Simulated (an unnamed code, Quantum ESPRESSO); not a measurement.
# AlN (Fm-3m): from the cell to the phonon bands, part 2 of 4

How does AlN (Fm-3m) vibrate, and is this structure a minimum?

Quantum ESPRESSO 7.5; DFT LDA, scalar-relativistic, plane waves, GBRV ultrasoft pseudopotentials.

So far. Step 2 (A first look): A gap of 4.2 eV opens on this mesh, so the crystal is taken as an insulator; the start stands at -9.8 GPa. Step 4 (Self-consistent run for the response): The cell stands at 0.033 GPa, close enough for phonons. The relaxed cell has a = 4.018 Å (conventional setting).

### Step 5. Linear response on the mesh

Linear response treats each wavevector in the unit cell, with no supercell; the 4×4×4 mesh fixes the range of the force constants to be had.

Input file ph.in:

```
phonons
&INPUTPH
  prefix = 'x'
  outdir = './tmp'
  fildyn = 'x.dyn'
  tr2_ph = 1.0d-18
  epsil  = .true.
  ldisp  = .true.
  nq1    = 4
  nq2    = 4
  nq3    = 4
/
```

Run with:

```
OMP_NUM_THREADS=1 mpirun -n 2 ph.x -nk 2 -in ph.in > ph.out
```

Numbers of over 12 decimals in the logs are rounded to 6 here.

The log of the run:

```text
[banners, grids, parts of the stress and lines that vanish by symmetry left out]
[banner, memory and clock lines left out]
Program PHONON v.7.5

[...]
Exchange-correlation= PZ
                           (   1   1   0   0   0   0   0)
[...]
(   8 q-points):
[...]
kinetic-energy cut-off    =      45.0000  Ry
     charge density cut-off    =     270.0000  Ry
     convergence threshold     =      1.0E-18
[...]
Exchange-correlation= PZ
                           (   1   1   0   0   0   0   0)
[...]
q = (   0.0000000   0.0000000   0.0000000 )
     49 Sym.Ops. (with q -> -q+G )
     G cutoff =  394.2089  (   8099 G-vectors)     FFT grid: ( 30, 30, 30)
     G cutoff =  262.8060  (   4477 G-vectors)  smooth grid: ( 24, 24, 24)
     number of k points=    29
[...]
Mode symmetry, O_h (m-3m)  point group:
[...]
Dielectric constant
[...]
End of electric fields calculation
          Dielectric constant in cartesian axis
          (       5.108838887      -0.000000000      -0.000000000 )
          (      -0.000000000       5.108838887       0.000000000 )
          (      -0.000000000       0.000000000       5.108838887 )
          Effective charges (d Force / dE) in cartesian axis without acoustic sum rule applied (asr)
           atom    1  Al    Mean Z*:        2.96004
      Ex  (        2.96004        0.00000       -0.00000 )
      Ey  (        0.00000        2.96004        0.00000 )
      Ez  (       -0.00000        0.00000        2.96004 )
           atom    2  N     Mean Z*:       -2.97292
      Ex  (       -2.97292        0.00000       -0.00000 )
      Ey  (        0.00000       -2.97292       -0.00000 )
      Ez  (       -0.00000       -0.00000       -2.97292 )
          Effective charges Sum: Mean:       -0.01288
[...]
Effective charges (d Force / dE) in cartesian axis with asr applied:
           atom    1  Al    Mean Z*:        2.96648
[...]
atom    2  N     Mean Z*:       -2.96648
[...]
Representation #   1 modes #   1   2   3
[...]
End of self-consistent calculation
     Convergence has been achieved
     Representation #   2 modes #   4   5   6
[...]
End of self-consistent calculation
     Convergence has been achieved
[...]
Dielectric constant in cartesian axis
          (       5.108838887      -0.000000000      -0.000000000 )
          (      -0.000000000       5.108838887       0.000000000 )
          (      -0.000000000       0.000000000       5.108838887 )
          Effective charges (d Force / dE) in cartesian axis without acoustic sum rule applied (asr)
           atom    1  Al    Mean Z*:        2.96004
      Ex  (        2.96004        0.00000       -0.00000 )
      Ey  (        0.00000        2.96004        0.00000 )
      Ez  (       -0.00000        0.00000        2.96004 )
           atom    2  N     Mean Z*:       -2.97292
      Ex  (       -2.97292        0.00000       -0.00000 )
      Ey  (        0.00000       -2.97292       -0.00000 )
      Ez  (       -0.00000       -0.00000       -2.97292 )
          Effective charges Sum: Mean:       -0.01288
[...]
Effective charges (d Force / dE) in cartesian axis with asr applied:
           atom    1  Al    Mean Z*:        2.96648
[...]
atom    2  N     Mean Z*:       -2.96648
[...]
Effective charges (d P / du) in cartesian axis
[...]
q = (    0.000000000   0.000000000   0.000000000 )
[...]
freq (    1) =      -0.192352 [THz] =      -6.416169 [cm-1]
     freq (    2) =      -0.192352 [THz] =      -6.416169 [cm-1]
     freq (    3) =      -0.192352 [THz] =      -6.416169 [cm-1]
     freq (    4) =      14.283985 [THz] =     476.462454 [cm-1]
     freq (    5) =      14.283985 [THz] =     476.462454 [cm-1]
     freq (    6) =      14.283985 [THz] =     476.462454 [cm-1]
[...]
Mode symmetry, O_h (m-3m)  point group:
     freq (   1-   3) =         -6.4  [cm-1]   --> T_1u G_15  G_4- I
     freq (   4-   6) =        476.5  [cm-1]   --> T_1u G_15  G_4- I
[...]
Mode symmetry, C_3v (3m)   point group:
[...]
Representation #   1 mode #   1
[...]
End of self-consistent calculation
     Convergence has been achieved
     Representation #   2 mode #   2
[...]
End of self-consistent calculation
     Convergence has been achieved
     Representation #   3 modes #   3   4
[...]
Convergence has been achieved
     Representation #   4 modes #   5   6
[...]
Convergence has been achieved
[...]
q = (   -0.250000000   0.250000000  -0.250000000 )
[...]
freq (    1) =       6.579127 [THz] =     219.456058 [cm-1]
     freq (    2) =       6.579127 [THz] =     219.456058 [cm-1]
     freq (    3) =      13.001772 [THz] =     433.692422 [cm-1]
     freq (    4) =      14.239375 [THz] =     474.974423 [cm-1]
     freq (    5) =      14.239375 [THz] =     474.974423 [cm-1]
     freq (    6) =      25.737168 [THz] =     858.499526 [cm-1]
[...]
Mode symmetry, C_3v (3m)   point group:
     freq (   1-   2) =        219.5  [cm-1]   --> E    L_3
     freq (   3-   3) =        433.7  [cm-1]   --> A_1  L_1
     freq (   4-   5) =        475.0  [cm-1]   --> E    L_3
     freq (   6-   6) =        858.5  [cm-1]   --> A_1  L_1
[...]
Mode symmetry, D_3d (-3m)  point group:
[...]
Representation #   1 mode #   1
[...]
Convergence has been achieved
     Representation #   2 modes #   2   3
[...]
Convergence has been achieved
     Representation #   3 mode #   4
[...]
Convergence has been achieved
     Representation #   4 modes #   5   6
[...]
Convergence has been achieved
[...]
q = (    0.500000000  -0.500000000   0.500000000 )
[...]
freq (    1) =       9.294360 [THz] =     310.026479 [cm-1]
     freq (    2) =       9.294360 [THz] =     310.026479 [cm-1]
[...]
Mode symmetry, D_3d (-3m)  point group:
     freq (   1-   2) =        310.0  [cm-1]   --> E_g  L_3
     freq (   3-   4) =        458.4  [cm-1]   --> E_u  L_3'
     freq (   5-   5) =        685.8  [cm-1]   --> A_1g L_1
     freq (   6-   6) =        761.7  [cm-1]   --> A_2u L_2'
[...]
Mode symmetry, C_4v (4mm)  point group:
[...]
Convergence has been achieved
[...]
Convergence has been achieved
[...]
Convergence has been achieved
[...]
Convergence has been achieved
[...]
q = (    0.000000000   0.500000000   0.000000000 )
[...]
Mode symmetry, C_4v (4mm)  point group:
     freq (   1-   2) =        272.3  [cm-1]   --> E    G_5 D_5
     freq (   3-   3) =        390.3  [cm-1]   --> A_1  G_1 D_1
     freq (   4-   5) =        532.9  [cm-1]   --> E    G_5 D_5
     freq (   6-   6) =        788.2  [cm-1]   --> A_1  G_1 D_1
[...]
Mode symmetry, C_s (m)     point group:
[...]
q = (    0.750000000  -0.250000000   0.750000000 )
[...]
Mode symmetry, C_s (m)     point group:
     freq (   1-   1) =        321.6  [cm-1]   --> A''
     freq (   2-   2) =        371.3  [cm-1]   --> A'
     freq (   3-   3) =        518.9  [cm-1]   --> A'
     freq (   4-   4) =        530.9  [cm-1]   --> A''
     freq (   5-   5) =        608.7  [cm-1]   --> A'
     freq (   6-   6) =        736.6  [cm-1]   --> A'
[...]
Mode symmetry, C_2v (mm2)  point group:
[...]
q = (    0.500000000   0.000000000   0.500000000 )
[...]
Mode symmetry, C_2v (mm2)  point group:
     freq (   1-   1) =        293.6  [cm-1]   --> B_1  D_3  S_3
     freq (   2-   2) =        377.4  [cm-1]   --> B_2  D_4  S_4
     freq (   3-   3) =        479.0  [cm-1]   --> B_1  D_3  S_3
     freq (   4-   4) =        510.5  [cm-1]   --> A_1  D_1  S_1
     freq (   5-   5) =        614.2  [cm-1]   --> B_2  D_4  S_4
     freq (   6-   6) =        764.2  [cm-1]   --> A_1  D_1  S_1
[...]
Mode symmetry, D_4h(4/mmm) point group:
[...]
Convergence has been achieved
[...]
Convergence has been achieved
[...]
Convergence has been achieved
[...]
Convergence has been achieved
[...]
q = (    0.000000000  -1.000000000   0.000000000 )
[...]
freq (    5) =      17.370270 [THz] =     579.409847 [cm-1]
     freq (    6) =      21.850052 [THz] =     728.839279 [cm-1]
[...]
Mode symmetry, D_4h(4/mmm) point group:
     freq (   1-   2) =        332.5  [cm-1]   --> E_u  X_5' M_5'
     freq (   3-   3) =        475.7  [cm-1]   --> A_2u X_4' M_4'
     freq (   4-   5) =        579.4  [cm-1]   --> E_u  X_5' M_5'
     freq (   6-   6) =        728.8  [cm-1]   --> A_2u X_4' M_4'
[...]
Mode symmetry, D_2d (-42m) point group:
[...]
Representation #   1 mode #   1
[...]
Convergence has been achieved
     Representation #   2 mode #   2
[...]
Convergence has been achieved
     Representation #   3 modes #   3   4
[...]
End of self-consistent calculation
     Convergence has been achieved
     Representation #   4 modes #   5   6
[...]
End of self-consistent calculation
     Convergence has been achieved
[...]
q = (   -0.500000000  -1.000000000   0.000000000 )
[...]
freq (    1) =      11.893717 [THz] =     396.731702 [cm-1]
     freq (    2) =      12.737342 [THz] =     424.872001 [cm-1]
     freq (    3) =      12.737342 [THz] =     424.872001 [cm-1]
     freq (    4) =      18.206620 [THz] =     607.307468 [cm-1]
     freq (    5) =      20.119394 [THz] =     671.110734 [cm-1]
     freq (    6) =      20.119394 [THz] =     671.110734 [cm-1]
[...]
Mode symmetry, D_2d (-42m) point group:
     freq (   1-   1) =        396.7  [cm-1]   --> A_1  X_1  W_1
     freq (   2-   3) =        424.9  [cm-1]   --> E    X_5  W_3
     freq (   4-   4) =        607.3  [cm-1]   --> B_2  X_3  W_2
     freq (   5-   6) =        671.1  [cm-1]   --> E    X_5  W_3
```

This step gave:

```yaml
miss_of_the_charge_sum_rule: 0.01288 e
largest_acoustic_frequency_at_the_zone_centre_before_the_sum_rule: -6.42 cm⁻¹
highest_optical_zone_centre_mode_no_lo_to_term: 476.5 cm⁻¹
lowest_optical_zone_centre_mode: 476.5 cm⁻¹
mean_high_frequency_dielectric_constant: 5.109
largest_born_charge_in_size_third_of_the_trace: 2.973 e
lowest_mode_on_the_q_mesh_acoustic_ones_at_the_zone_centre_apart: 219.5 cm⁻¹
```

Frequencies (cm⁻¹) at each irreducible wavevector; negative means imaginary. Frequencies by wavevector:

```
  q (fractions)  star  mode 1  mode 2  mode 3  mode 4  mode 5  mode 6
          0 0 0     1   -6.42   -6.42   -6.42   476.5   476.5   476.5
       0 0 0.25     8   219.5   219.5   433.7     475     475   858.5
       0 0 -0.5     4     310     310   458.4   458.4   685.8   761.7
    0 0.25 0.25     6   272.3   272.3   390.3   532.9   532.9   788.2
    0 0.25 -0.5    24   321.6   371.3   518.9   530.9   608.7   736.6
   0 0.25 -0.25    12   293.6   377.4     479   510.5   614.2   764.1
    0 -0.5 -0.5     3   332.5   332.5   475.7   579.4   579.4   728.8
0.25 -0.5 -0.25     6   396.7   424.9   424.9   607.3   671.1   671.1
```

Optical modes; normalised displacements of the dynamical-matrix file. Modes at Γ, with each element's share of the kinetic energy:

```
mode  frequency (cm⁻¹)  symmetry  Al %  N %
   1             476.5       T1u    34   66
   2             476.5       T1u    34   66
   3             476.5       T1u    34   66
```

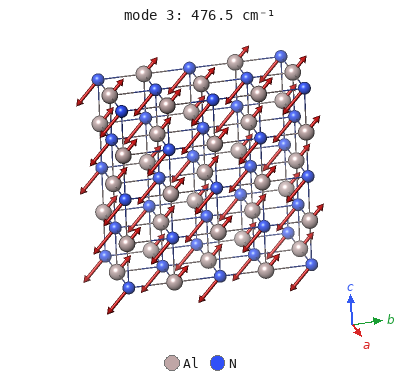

Displacement patterns of mode 3 at Γ; arrows are exaggerated. 1×2×2 conventional cells are drawn. Some periodic images of atoms are drawn too.

Born charge (rows field, columns displacement), before the sum rule (e), principal values of the symmetric part by kind of site:

```
atom  atoms with these values    low  middle   high   mean
 Al1                        1   2.96    2.96   2.96   2.96
  N2                        1  -2.97   -2.97  -2.97  -2.97
```

In full for Al1:

```
2.96 0.00 0.00
0.00 2.96 0.00
0.00 0.00 2.96
```

High-frequency dielectric tensor:

```
5.11 0.00 0.00
0.00 5.11 0.00
0.00 0.00 5.11
```

The acoustic modes at Γ come out as far as 6.4 cm⁻¹ from zero, where they should vanish, a small numerical error; the Born charges miss their sum rule by 0.013 e, which is good.

### Step 6. Fourier transform to real space

The dynamical matrices of the mesh are Fourier-transformed to force constants in real space, after the long-range dipole part is taken out.

Input file q2r.in:

```
&INPUT
  fildyn = 'x.dyn'
  zasr   = 'simple'
  flfrc  = 'x.fc'
/
```

Run with:

```
q2r.x < q2r.in > q2r.out
```

The log of the run:

```text
[banners, grids, parts of the stress and lines that vanish by symmetry left out]
[banner, memory and clock lines left out]
Program Q2R v.7.5

  reading grid info from file x.dyn0

  reading force constants from file x.dyn1
 macroscopic fields = T
   5.10884  -0.00000  -0.00000
  -0.00000   5.10884   0.00000
[...]
na=            1
[...]
na=            2
[...]
0.00000  -2.97292  -0.00000
  -0.00000  -0.00000  -2.97292
  alpha Ewald:    1.460033
  nqs=            1
 q=   0.00000000  0.00000000  0.00000000
  reading force constants from file x.dyn2
  alpha Ewald:    1.460033
  nqs=            8
 q=  -0.25000000  0.25000000 -0.25000000
[...]
reading force constants from file x.dyn7
  alpha Ewald:    1.460033
  nqs=            3
[...]
reading force constants from file x.dyn8
  alpha Ewald:    1.460033
  nqs=            6
[...]
q=  -1.00000000 -0.50000000  0.00000000
 q=   0.00000000 -0.50000000 -1.00000000

      q-space grid ok, #points =   64

      fft-check success (sum of imaginary terms < 10^-12)
```

### Step 7. Interpolated phonon bands

From the force constants any wavevector is cheap; points of the mesh come back as solved, but for the sum rule and, in polar crystals, the LO-TO term at Γ; the rest is interpolation.

Input file matdyn.in:

```
&INPUT
  asr              = 'simple'
  flfrc            = 'x.fc'
  flfrq            = 'x.freq'
  flvec            = 'x.modes'
  q_in_band_form   = .true.
  q_in_cryst_coord = .true.
/
8
  0.0000000   0.0000000   0.0000000  12  ! GAMMA
  0.0000000   0.5000000   0.5000000  12  ! X
  0.0000000   0.6250000   0.3750000   1  ! U
 -0.3750000   0.3750000   0.0000000  12  ! K
  0.0000000   0.0000000   0.0000000  12  ! GAMMA
  0.0000000   0.5000000   0.0000000  12  ! L
 -0.2500000   0.5000000   0.2500000  12  ! W
  0.0000000   0.5000000   0.5000000   1  ! X
```

Run with:

```
matdyn.x -in matdyn.in > matdyn.out
```

The log of the run:

```text
[banner, memory and clock lines left out]
Program MATDYN v.7.5

 mass for atomic type   1 not given; uses mass from file x.fc
 mass for atomic type   2 not given; uses mass from file x.fc
```

Read from the output:

```yaml
lowest_frequency_on_the_path: 0 cm⁻¹
```

Matdyn.x, sum rule simple. The phonon branches at the labelled points (cm⁻¹):

```
    point  branch 1  branch 2  branch 3  branch 4  branch 5  branch 6
        Γ         0         0         0       476       476       891
        X       332       332       476       580       580       729
        U       338       447       449       542       668       705
jump to K       338       447       449       542       668       705
        Γ         0         0         0       476       476       891
        L       310       310       458       458       686       762
        W       397       425       425       607       671       671
        X       332       332       476       580       580       729
```

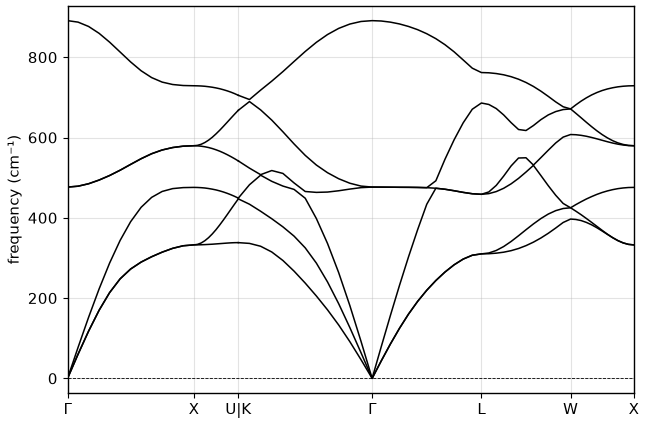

Phonon branches along the path.

All branches are real along the path.

### Step 8. Sums over the zone

Sums over the zone need many more wavevectors than were solved, so the interpolation is sampled on a dense mesh.

Input file matdyn.in:

```
&INPUT
  asr    = 'simple'
  flfrc  = 'x.fc'
  dos    = .true.
  fldos  = 'x.dos'
  nk1    = 19
  nk2    = 19
  nk3    = 19
  deltaE = 1.0
/
```

Run with:

```
matdyn.x -in matdyn.in > matdyn.out
```

The log of the run:

```text
[banner, memory and clock lines left out]
Program MATDYN v.7.5

 mass for atomic type   1 not given; uses mass from file x.fc
 mass for atomic type   2 not given; uses mass from file x.fc
```

Numbers from this step:

- share of modes beyond 3i cm⁻¹ on the dense interpolated mesh: 0
- zero-point energy per atom: 92.61 meV
- heat capacity at 300 K: 15.85 J/(mol atoms K)
- vibrational entropy at 300 K: 10.14 J/(mol atoms K)

The phonon density of states has structure finer than the step of the table below, so its rows give means over 50 cm⁻¹, whole bins alone (the curve runs from 0 to 890 cm⁻¹). Peaks (cm⁻¹: height): total 335.0: 0.0219, 475.0: 0.0289, 540.0: 0.0196, 725.0: 0.0129; Al 335.0: 0.0209, 475.0: 0.015; N 475.0: 0.0139, 540.0: 0.0136, 620.0: 0.00782, 725.0: 0.0127.

Tetrahedra. The phonon density of states by wavenumber; means over each step; values in 1/cm⁻¹/cell:

```
wavenumber (cm⁻¹)    total       Al        N
               50   5.1e-5   3.5e-5   1.6e-5
              100   3.0e-4   2.1e-4   9.6e-5
              150   8.2e-4   5.8e-4   2.4e-4
              200  0.00188  0.00142   4.5e-4
              250  0.00434  0.00361   7.3e-4
              300   0.0128   0.0119   9.1e-4
              350   0.0149   0.0142   6.7e-4
              400  0.00704  0.00666   3.7e-4
              450  0.00851  0.00537  0.00314
              500   0.0202  0.00794   0.0123
              550   0.0141  0.00306   0.0111
              600  0.00899  0.00163  0.00737
              650  0.00590   9.9e-4  0.00491
              700  0.00481   6.0e-5  0.00475
              750  0.00885   6.1e-4  0.00823
              800  0.00405   9.4e-4  0.00311
              850  0.00216   6.8e-4  0.00148
```

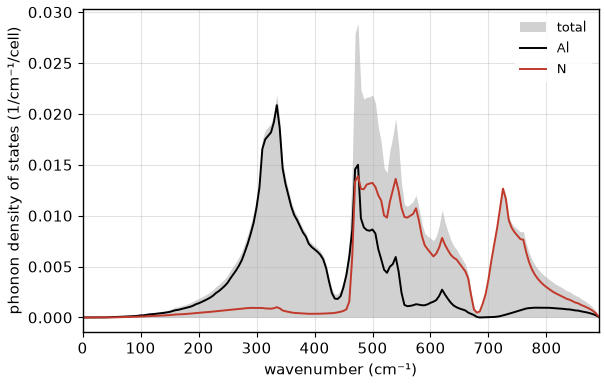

Phonon density of states against wavenumber.

Harmonic thermodynamic functions per atom, summed over the density of states scaled to three modes an atom; melting is ignored. Thermodynamic functions:

```
T (K)  F_vib (meV/atom)  S (J/mol-atom/K)  C_V (J/mol-atom/K)
    0             92.61                 0                   0
   50              92.6             0.051               0.206
  100             92.44             0.728               2.447
  200             89.79             4.823               10.26
  300             82.04             10.14               15.85
  400             68.88             15.18               19.03
  500             50.79             19.64               20.87
  600             28.35             23.55               21.99
  700              2.13                27               22.71
  800            -27.47             30.07               23.21
  900            -60.09             32.82               23.55
 1000            -95.43             35.32               23.81
```

At 300 K the heat capacity has reached 64 % of the Dulong-Petit value.

### Step 9. Modes with the sum rule

A rigid shift of the crystal must cost nothing, but grids and finite bases break this; the acoustic sum rule is imposed before the matrix is diagonalised again. With Born charges the intensities follow, and the static dielectric tensor.

Input file dynmat.in:

```
&INPUT
  fildyn = 'x.dyn1'
  asr    = 'simple'
  lperm  = .true.
/
```

Run with:

```
dynmat.x -in dynmat.in > dynmat.out
```

The log of the run:

```text
[banner, memory and clock lines left out]
Program DYNMAT v.7.5

     Reading Dynamical Matrix from file x.dyn1
     ...Force constants read
     ...epsilon and Z* read
     A direction for q was not specified:TO-LO splitting will be absent

     Polarizability (A^3 units)
     multiply by 0.422010 for Clausius-Mossotti correction
         5.300738   -0.000000   -0.000000
        -0.000000    5.300738    0.000000
        -0.000000    0.000000    5.300738

     IR activities are in (D/A)^2/amu units

# mode   [cm-1]    [THz]      IR
    1      0.00    0.0000    0.0000
    2      0.00    0.0000    0.0000
    3      0.00    0.0000    0.0000
    4    476.51   14.2856   22.0192
    5    476.51   14.2856   22.0192
    6    476.51   14.2856   22.0192

Electronic dielectric permittivity tensor (relative, adimensional)
         5.108839   -0.000000   -0.000000
        -0.000000    5.108839    0.000000
        -0.000000    0.000000    5.108839

 ... with zone-center polar mode contributions
        17.866641    0.000000    0.000000
         0.000000   17.866641    0.000000
         0.000000    0.000000   17.866641
```

This step gave:

```
mean static dielectric constant : 17.87
```

Zone-centre frequencies as printed; negative means imaginary. Modes:

```
mode  frequency (cm⁻¹)
   1                 0
   2                 0
   3                 0
   4             476.5
   5             476.5
   6             476.5
```

Degenerate modes summed, no LO-TO term. Lines of the infrared spectrum (strongest = 100):

```
position (cm⁻¹)  lines merged  label  IR intensity, relative
            477             3    T1u                     100
```

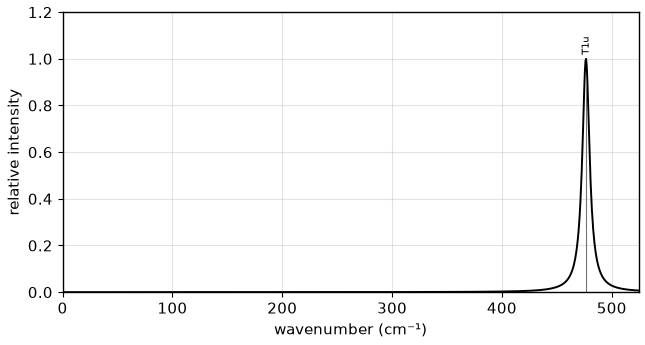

The infrared spectrum, broadened with Lorentzians of width 8 cm⁻¹; bars mark the lines.

Static dielectric tensor (ions relaxed, fixed cell):

```
17.87  0.00  0.00
 0.00 17.87  0.00
 0.00  0.00 17.87
```

The rule moves no optical mode by more than 0.1 cm⁻¹.

[end of part 2 of 4]

[Host names and launcher messages were left out of these logs when they were recorded.]

[Logs are printed without paths, hosts, clocks, repeated set-up lines and the standing remarks that a program may print on its own settings, such as how far it seeks lower states.]

[Hosts, paths, dates, database ids (printed as entryN), source tags and the programs' standing remarks are cut or masked in the printed files.]
